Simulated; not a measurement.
**Molecular dynamics, with input and output: CH6O3Sn (part 1 of 3)**

The run: molecular dynamics of CH6O3Sn. Method and program: RKS PBE/def2-SVP.

The geometry comes from this level: PBE0-D4/def2-TZVP. Figures and captions count atoms from 1; the log counts them from 0 in places.

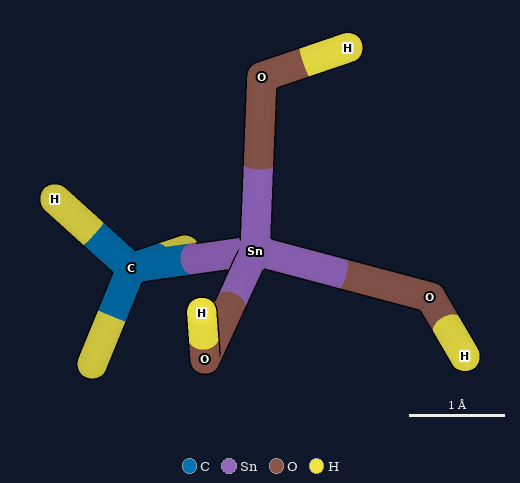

**Figure 1.** The starting structure (stick view, seen at an oblique angle). Sticks mark near contacts. Bond lengths as drawn: C–H 1.09 Å, C–Sn 2.11 Å, H–O 0.96 Å and O–Sn 1.96 Å.

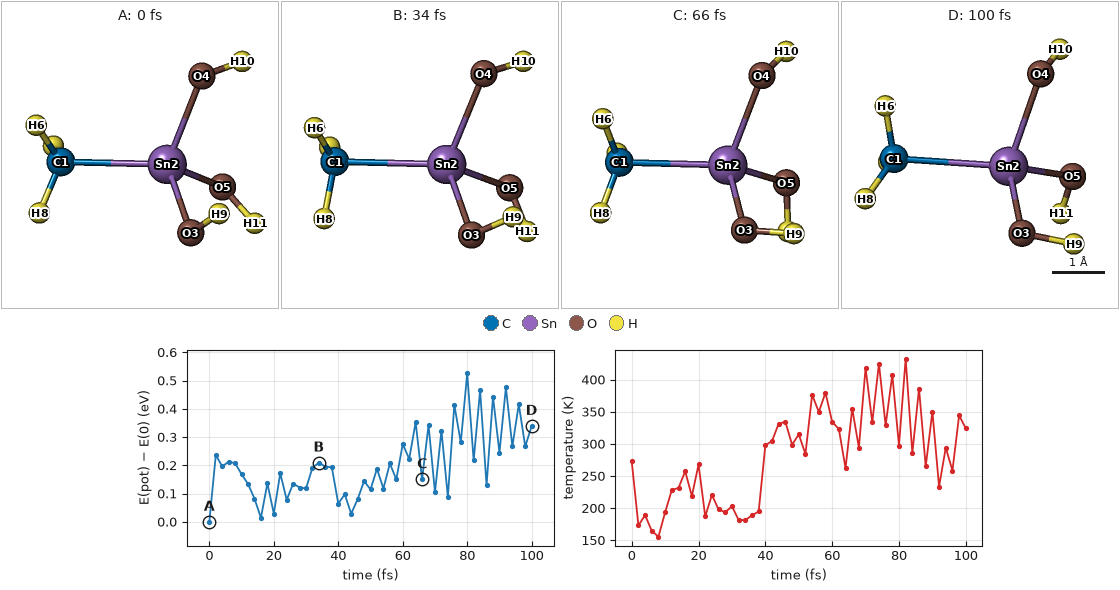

**Figure 2.** Frames of the molecular dynamics (ball-and-stick, seen at a tilt) above the curves, on which the letters mark them. The trajectory kept here has 51 frames over 100 fs. The temperature starts at 273 K, ranges from 156 to 433 K and averages 333 K over the second half. The potential energy ends 0.339 eV above its first value. After an unweighted best fit of the last frame on the first, the root-mean-square displacement is 0.44 Å.

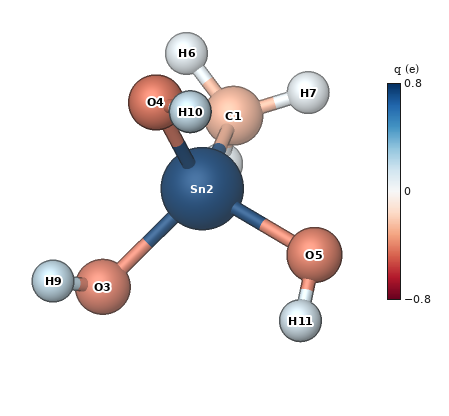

**Figure 3.** Mulliken charges, as the colour of each atom (ball-and-stick view, seen at an oblique angle; atoms are numbered from 1 in the order of the input). By element: C −0.31, Sn +0.76, O −0.43 to −0.41 and H +0.08 to +0.21 e.

The input and output of the run follow.

**Input file**
```yaml
crystal:
  periodic: [false, false, false]
  atoms:
    - {symbol: C, position_ang: [-1.623700, 0.828716, 0.155808]}
    - {symbol: Sn, position_ang: [0.247149, -0.128288, -0.021139]}
    - {symbol: O, position_ang: [0.622158, -1.326629, 1.483053]}
    - {symbol: O, position_ang: [1.738154, 1.140977, -0.094167]}
    - {symbol: O, position_ang: [0.381928, -1.224158, -1.639912]}
    - {symbol: H, position_ang: [-1.493872, 1.764478, 0.697485]}
    - {symbol: H, position_ang: [-2.014271, 1.028212, -0.840960]}
    - {symbol: H, position_ang: [-2.307578, 0.177885, 0.698679]}
    - {symbol: H, position_ang: [1.491550, -1.166244, 1.859573]}
    - {symbol: H, position_ang: [2.326572, 0.958982, -0.831713]}
    - {symbol: H, position_ang: [0.697213, -2.110931, -1.446106]}
basis:
  gaussian: {orbitals: def2-SVP}
hamiltonian: {xc: {name: PBE}}
md: {timestep: 2 fs, n_steps: 50, ensemble: nvt_langevin, temperature: 300, initial_velocities: maxwell_boltzmann, friction: 0.01, seed: 236}
```

Launch command:
```bash
dft run in.yaml --threads 4 --pin off --events-out ev --progress --plain --max-ram 10444MiB
```

**The program's output**
```
Functional definition: PBE
  name "PBE"
  cite "Perdew, Burke & Ernzerhof, Phys. Rev. Lett. 77, 3865 (1996) doi:10.1103/PhysRevLett.77.3865"
  parent pbe
  parameter kappa = 0.804
  parameter beta = 0.06672455060314922
  exchange = pbe_x(kappa = kappa, mu = beta*pi^2/3)
  correlation = pbe_c(beta = beta)
1226 factors; their error is unknown
mean field evaluation 1: about -13072.6757 eV, gradient 1.1e2 eV
mean field evaluation 2: about -13006.5658 eV, gradient 2.0e2 eV
mean field evaluation 4: about -13093.7951 eV, gradient 1.7e1 eV
mean field evaluation 8: about -13094.5047 eV, gradient 1.4e-1 eV
mean field evaluation 16: about -13094.5047 eV, gradient 2.0e-5 eV
mean field -13094.50471762 eV, -481.2141725984 hartree, gradient 2.0e-5 eV, S^2 0.000000; 0 other end points of the search recorded, 0 dependent functions left out
the calculation of the forces begins
reference -13094.50476019 eV, -481.2141741629 hartree; 29, 29 occupied and 83, 83 virtual orbitals, 1226 factors
md step     0: t =     0.00 fs  T =   272.7 K  F+E_penalty+E_count = -13094.50471762 eV  E_kin = 0.387780 eV  (27 SCF iters)
these checks for a lower state are left out or cut short: starts, cluster_reference, orbital_swaps, neighbouring_geometries, increment
1226 factors; their error is unknown
mean field -13094.26837341 eV, -481.2054871090 hartree, gradient 2.3e-5 eV, S^2 0.000000; 0 other end points of the search recorded, 0 dependent functions left out
the calculation of the forces begins
reference -13094.26841645 eV, -481.2054886906 hartree; 29, 29 occupied and 83, 83 virtual orbitals, 1226 factors
md step     1: t =     2.00 fs  T =   173.2 K  F+E_penalty+E_count = -13094.26837341 eV  E_kin = 0.246200 eV  (29 SCF iters)
[... from here on the SCF iterations and repeated set-up lines of each step are left out, up to the last step ...]
md step     2: t =     4.00 fs  T =   189.0 K  F+E_penalty+E_count = -13094.30852889 eV  E_kin = 0.268752 eV  (29 SCF iters)
md step     3: t =     6.00 fs  T =   164.6 K  F+E_penalty+E_count = -13094.29193081 eV  E_kin = 0.234027 eV  (30 SCF iters)
md step     4: t =     8.00 fs  T =   155.6 K  F+E_penalty+E_count = -13094.29710522 eV  E_kin = 0.221265 eV  (29 SCF iters)
md step     5: t =    10.00 fs  T =   193.6 K  F+E_penalty+E_count = -13094.33640634 eV  E_kin = 0.275286 eV  (30 SCF iters)
md step     6: t =    12.00 fs  T =   228.3 K  F+E_penalty+E_count = -13094.37073795 eV  E_kin = 0.324583 eV  (30 SCF iters)
md step     7: t =    14.00 fs  T =   231.5 K  F+E_penalty+E_count = -13094.42235054 eV  E_kin = 0.329101 eV  (31 SCF iters)
md step     8: t =    16.00 fs  T =   257.3 K  F+E_penalty+E_count = -13094.49050044 eV  E_kin = 0.365911 eV  (29 SCF iters)
md step     9: t =    18.00 fs  T =   218.7 K  F+E_penalty+E_count = -13094.36877320 eV  E_kin = 0.311017 eV  (30 SCF iters)
md step    10: t =    20.00 fs  T =   268.0 K  F+E_penalty+E_count = -13094.47536499 eV  E_kin = 0.381024 eV  (29 SCF iters)
md step    11: t =    22.00 fs  T =   187.2 K  F+E_penalty+E_count = -13094.33291131 eV  E_kin = 0.266161 eV  (31 SCF iters)
md step    12: t =    24.00 fs  T =   220.6 K  F+E_penalty+E_count = -13094.42707588 eV  E_kin = 0.313668 eV  (31 SCF iters)
md step    13: t =    26.00 fs  T =   197.9 K  F+E_penalty+E_count = -13094.36940670 eV  E_kin = 0.281449 eV  (32 SCF iters)
md step    14: t =    28.00 fs  T =   193.7 K  F+E_penalty+E_count = -13094.38328279 eV  E_kin = 0.275473 eV  (30 SCF iters)
md step    15: t =    30.00 fs  T =   202.9 K  F+E_penalty+E_count = -13094.38640889 eV  E_kin = 0.288544 eV  (32 SCF iters)
md step    16: t =    32.00 fs  T =   181.6 K  F+E_penalty+E_count = -13094.31274015 eV  E_kin = 0.258155 eV  (30 SCF iters)
md step    17: t =    34.00 fs  T =   181.5 K  F+E_penalty+E_count = -13094.29526188 eV  E_kin = 0.258052 eV  (30 SCF iters)
md step    18: t =    36.00 fs  T =   188.8 K  F+E_penalty+E_count = -13094.30962522 eV  E_kin = 0.268385 eV  (30 SCF iters)
md step    19: t =    38.00 fs  T =   194.8 K  F+E_penalty+E_count = -13094.31166938 eV  E_kin = 0.277010 eV  (32 SCF iters)
md step    20: t =    40.00 fs  T =   297.8 K  F+E_penalty+E_count = -13094.44048518 eV  E_kin = 0.423492 eV  (29 SCF iters)
md step    21: t =    42.00 fs  T =   304.5 K  F+E_penalty+E_count = -13094.40722688 eV  E_kin = 0.433017 eV  (31 SCF iters)
md step    22: t =    44.00 fs  T =   331.7 K  F+E_penalty+E_count = -13094.47580181 eV  E_kin = 0.471574 eV  (29 SCF iters)
md step    23: t =    46.00 fs  T =   334.2 K  F+E_penalty+E_count = -13094.42508843 eV  E_kin = 0.475201 eV  (30 SCF iters)
md step    24: t =    48.00 fs  T =   298.8 K  F+E_penalty+E_count = -13094.36039684 eV  E_kin = 0.424821 eV  (29 SCF iters)
md step    25: t =    50.00 fs  T =   314.8 K  F+E_penalty+E_count = -13094.39009473 eV  E_kin = 0.447556 eV  (30 SCF iters)
md step    26: t =    52.00 fs  T =   284.3 K  F+E_penalty+E_count = -13094.31716291 eV  E_kin = 0.404277 eV  (30 SCF iters)
md step    27: t =    54.00 fs  T =   376.4 K  F+E_penalty+E_count = -13094.38694872 eV  E_kin = 0.535208 eV  (30 SCF iters)
md step    28: t =    56.00 fs  T =   349.7 K  F+E_penalty+E_count = -13094.29815692 eV  E_kin = 0.497240 eV  (31 SCF iters)
md step    29: t =    58.00 fs  T =   379.7 K  F+E_penalty+E_count = -13094.35470836 eV  E_kin = 0.539819 eV  (30 SCF iters)
md step    30: t =    60.00 fs  T =   334.2 K  F+E_penalty+E_count = -13094.22939062 eV  E_kin = 0.475213 eV  (29 SCF iters)
md step    31: t =    62.00 fs  T =   323.1 K  F+E_penalty+E_count = -13094.28227384 eV  E_kin = 0.459462 eV  (30 SCF iters)
md step    32: t =    64.00 fs  T =   262.3 K  F+E_penalty+E_count = -13094.15212989 eV  E_kin = 0.372968 eV  (29 SCF iters)
md step    33: t =    66.00 fs  T =   354.9 K  F+E_penalty+E_count = -13094.35448965 eV  E_kin = 0.504565 eV  (29 SCF iters)
md step    34: t =    68.00 fs  T =   294.1 K  F+E_penalty+E_count = -13094.16201161 eV  E_kin = 0.418176 eV  (30 SCF iters)
md step    35: t =    70.00 fs  T =   418.5 K  F+E_penalty+E_count = -13094.40058961 eV  E_kin = 0.595000 eV  (30 SCF iters)
md step    36: t =    72.00 fs  T =   333.5 K  F+E_penalty+E_count = -13094.18179569 eV  E_kin = 0.474191 eV  (29 SCF iters)
md step    37: t =    74.00 fs  T =   425.0 K  F+E_penalty+E_count = -13094.41661035 eV  E_kin = 0.604264 eV  (31 SCF iters)
md step    38: t =    76.00 fs  T =   328.9 K  F+E_penalty+E_count = -13094.09030942 eV  E_kin = 0.467663 eV  (29 SCF iters)
md step    39: t =    78.00 fs  T =   407.5 K  F+E_penalty+E_count = -13094.22374809 eV  E_kin = 0.579470 eV  (31 SCF iters)
md step    40: t =    80.00 fs  T =   297.4 K  F+E_penalty+E_count = -13093.97953109 eV  E_kin = 0.422890 eV  (31 SCF iters)
md step    41: t =    82.00 fs  T =   432.8 K  F+E_penalty+E_count = -13094.28746981 eV  E_kin = 0.615342 eV  (31 SCF iters)
md step    42: t =    84.00 fs  T =   285.7 K  F+E_penalty+E_count = -13094.03926006 eV  E_kin = 0.406233 eV  (33 SCF iters)
md step    43: t =    86.00 fs  T =   386.0 K  F+E_penalty+E_count = -13094.37583944 eV  E_kin = 0.548896 eV  (31 SCF iters)
md step    44: t =    88.00 fs  T =   264.9 K  F+E_penalty+E_count = -13094.06189081 eV  E_kin = 0.376680 eV  (31 SCF iters)
md step    45: t =    90.00 fs  T =   350.3 K  F+E_penalty+E_count = -13094.25978826 eV  E_kin = 0.498031 eV  (32 SCF iters)
md step    46: t =    92.00 fs  T =   233.5 K  F+E_penalty+E_count = -13094.02897833 eV  E_kin = 0.332062 eV  (32 SCF iters)
md step    47: t =    94.00 fs  T =   294.0 K  F+E_penalty+E_count = -13094.23789702 eV  E_kin = 0.418073 eV  (31 SCF iters)
md step    48: t =    96.00 fs  T =   258.6 K  F+E_penalty+E_count = -13094.08909389 eV  E_kin = 0.367623 eV  (30 SCF iters)
md step    49: t =    98.00 fs  T =   344.2 K  F+E_penalty+E_count = -13094.23801899 eV  E_kin = 0.489426 eV  (31 SCF iters)
these checks for a lower state are left out or cut short: starts, cluster_reference, orbital_swaps, neighbouring_geometries, increment
1226 factors; their error is unknown
mean field -13094.16545215 eV, -481.2017048224 hartree, gradient 2.1e-5 eV, S^2 0.000000; 0 other end points of the search recorded, 0 dependent functions left out
the calculation of the forces begins
reference -13094.16549441 eV, -481.2017063756 hartree; 29, 29 occupied and 83, 83 virtual orbitals, 1226 factors
1226 factors; their error is unknown
mean field evaluation 416: about -13094.1967 eV, gradient 1.1e0 eV
mean field -13094.16545215 eV, -481.2017048224 hartree, gradient 2.1e-5 eV, S^2 0.000000; 1 other end points of the search recorded, 0 dependent functions left out
the calculation of the forces begins
reference -13094.16549441 eV, -481.2017063756 hartree; 29, 29 occupied and 83, 83 virtual orbitals, 1226 factors
md step    50: t =   100.00 fs  T =   324.3 K  F+E_penalty+E_count = -13094.16545215 eV  E_kin = 0.461116 eV  (30 SCF iters)
Total energy: -13094.16549441 eV, -481.2017063756 hartree
Atom 0 at    -1.605444     1.027406     0.022735 Å, force     1.235121    -0.403810    -1.083863 eV/Å
Atom 1 at     0.400274     0.007797     0.067055 Å, force    -0.371061     0.118482    -0.934108 eV/Å
Atom 2 at     0.413242    -1.061005     1.764796 Å, force     1.794592    -1.429222    -0.196556 eV/Å
Atom 3 at     1.780968     1.458294     0.270055 Å, force    -0.122901    -0.170866     0.119037 eV/Å
Atom 4 at     1.125879    -0.922886    -1.694230 Å, force     2.044730     3.241233     2.597920 eV/Å
Atom 5 at    -1.289553     2.073244     0.216869 Å, force    -0.289988    -0.083093    -0.069209 eV/Å
Atom 6 at    -1.934195     0.861902    -1.037355 Å, force    -0.092277     0.322890     0.543628 eV/Å
Atom 7 at    -2.315906     0.630058     0.749988 Å, force    -0.142667    -0.187030     0.318643 eV/Å
Atom 8 at     1.253551    -1.656355     1.751348 Å, force    -1.638893     1.201882     0.125494 eV/Å
Atom 9 at     2.160682     1.629783    -0.609922 Å, force     0.150617     0.003162    -0.172038 eV/Å
Atom 10 at     0.544538    -1.546732    -2.021858 Å, force    -2.567273    -2.613628    -1.248946 eV/Å
Dipole moment:    -0.342309    -0.175672    -0.342970 e Å
```

**Trajectory as extended XYZ (Å, eV, eV/Å), 41 of the 51 frames kept, from step=0 to step=50**
```
11
Properties=species:S:1:pos:R:3:forces:R:3 step=0 time_fs=0.0 energy=-13094.50472 temperature=272.7
C    -1.6237    0.8287    0.1558    0.0543  -0.0255  -0.0085
Sn    0.2471   -0.1283   -0.0211   -0.5097   0.2563   0.0520
O     0.6222   -1.3266    1.4831   -0.5566  -0.8260   0.5602
O     1.7382    1.1410   -0.0942    0.3364   0.9154   0.5955
O     0.3819   -1.2242   -1.6399   -0.2218   0.1389  -1.1137
H    -1.4939    1.7645    0.6975    0.0764   0.4938   0.2815
H    -2.0143    1.0282   -0.8410   -0.2052   0.1009  -0.5273
H    -2.3076    0.1779    0.6987   -0.3487  -0.3488   0.2891
H     1.4915   -1.1662    1.8596    0.6979   0.1762   0.2573
H     2.3266    0.9590   -0.8317    0.4269  -0.1927  -0.6045
H     0.6972   -2.1109   -1.4461    0.2502  -0.6884   0.2184
11
Properties=species:S:1:pos:R:3:forces:R:3 step=1 time_fs=2.0 energy=-13094.26837 temperature=173.2
C    -1.6269    0.8342    0.1463   -0.6494  -1.4388   1.7930
Sn    0.2469   -0.1302   -0.0217   -0.4258   0.7063   0.1287
O     0.6074   -1.3271    1.4810    2.8045  -0.2943   2.1245
O     1.7456    1.1459   -0.0858    1.4653   0.4504  -0.9173
O     0.3871   -1.2162   -1.6332   -0.3494   0.5397  -1.4631
H    -1.4404    1.7737    0.6818   -0.2113   0.2236   0.1684
H    -1.9825    1.0010   -0.8506   -0.5713   0.2460  -1.0473
H    -2.3287    0.1088    0.7389    0.9669   1.2607  -0.8735
H     1.5628   -1.1275    1.8830   -2.6245  -0.4904  -1.1655
H     2.3582    0.9583   -0.8604   -0.8481   0.1570   0.9533
H     0.6735   -2.0919   -1.4050    0.4432  -1.3602   0.2988
11
Properties=species:S:1:pos:R:3:forces:R:3 step=2 time_fs=4.0 energy=-13094.30853 temperature=189.0
C    -1.6308    0.8344    0.1421   -0.7130  -1.0733   0.9994
Sn    0.2468   -0.1315   -0.0216   -0.3343   1.0262   0.2516
O     0.6014   -1.3268    1.4847    2.2572  -0.3223   1.7785
O     1.7550    1.1519   -0.0793    1.1282   0.3416  -0.6862
O     0.3935   -1.2080   -1.6295    0.4155  -1.9185  -0.9919
H    -1.3929    1.7873    0.6698   -0.5180  -0.2331  -0.0986
H    -1.9758    0.9800   -0.8969   -0.2432   0.1416   0.1093
H    -2.3168    0.0870    0.7422    0.9827   1.5198  -0.9415
H     1.5405   -1.1098    1.8563   -2.0047  -0.4698  -0.7876
H     2.3639    0.9672   -0.8497   -0.7030   0.1002   0.7584
H     0.6706   -2.1267   -1.3471   -0.2674   0.8877  -0.3913
11
Properties=species:S:1:pos:R:3:forces:R:3 step=4 time_fs=8.0 energy=-13094.29710 temperature=155.6
C    -1.6420    0.8299    0.1408    1.9503   1.6626  -2.5466
Sn    0.2486   -0.1311   -0.0206   -0.2035   1.3119   0.3635
O     0.6004   -1.3299    1.5015   -1.3977  -0.8908   0.0414
O     1.7744    1.1677   -0.0678   -0.6030   0.3910   1.0408
O     0.4164   -1.2087   -1.6267    0.0716  -0.6259  -1.2499
H    -1.3636    1.7728    0.6421   -0.5555   0.1153   0.0265
H    -1.9757    0.9595   -0.9368    0.0805   0.1250   0.9948
H    -2.2429    0.1743    0.6648   -1.8874  -1.5229   1.6163
H     1.4677   -1.0946    1.7880    1.7589   0.2901   0.7774
H     2.3528    0.9959   -0.8068    0.6365  -0.2962  -0.9336
H     0.6454   -2.0874   -1.2881    0.1493  -0.5601  -0.1305
```

Time and hardware: the run behind this (11 atoms in its input) took 3.2 min of wall time on 4 threads of Intel Xeon at 2.5 GHz. The host was shared with other jobs. The program was a development build.
